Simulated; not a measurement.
# How the lattice of CaTl takes up heat

CaTl, cubic, space group Pm3̄m (No. 221), a = 3.819 Å. The phonons behind the curve were computed with PBEsol by density-functional perturbation theory on 4 × 4 × 4 wavevectors (a plane-wave cutoff of 420 eV and 12 × 12 × 12 k-points), at the computed lattice constants.

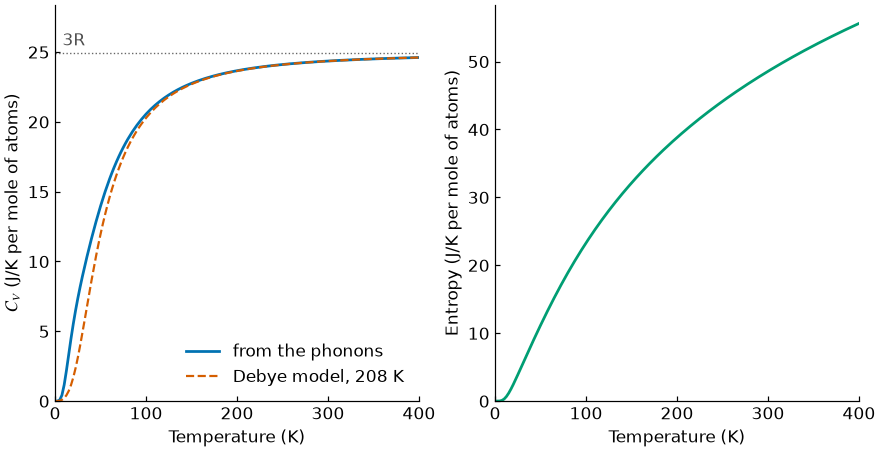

At 300 K the heat capacity is 24.4 J/K per mole of atoms, 98 % of the classical 3R = 24.9. Half of 3R is reached at 43 K and 90 % at 139 K. The highest phonon frequency is 178 cm⁻¹, which corresponds to 256 K: far below that temperature the stiffest modes are hardly excited. The dashed line is a Debye model with 208 K, taken from the second moment of the spectrum. It departs most near 25 K, where it is 4.2 J/K lower than the sum over the computed modes. The vibrational entropy at 300 K is 48.5 J/K per mole of atoms. The calculation is harmonic and at constant volume, so a measured heat capacity at constant pressure lies somewhat higher at high temperature.

Cost of the run (DFPT phonons, PBEsol, CaTl, 2 atoms, k-mesh 12×12×12, cutoff 420 eV, q-mesh 4×4×4): 4 min of wall time on 4 threads of Intel Xeon Platinum 8488C (Sapphire Rapids), shared host.
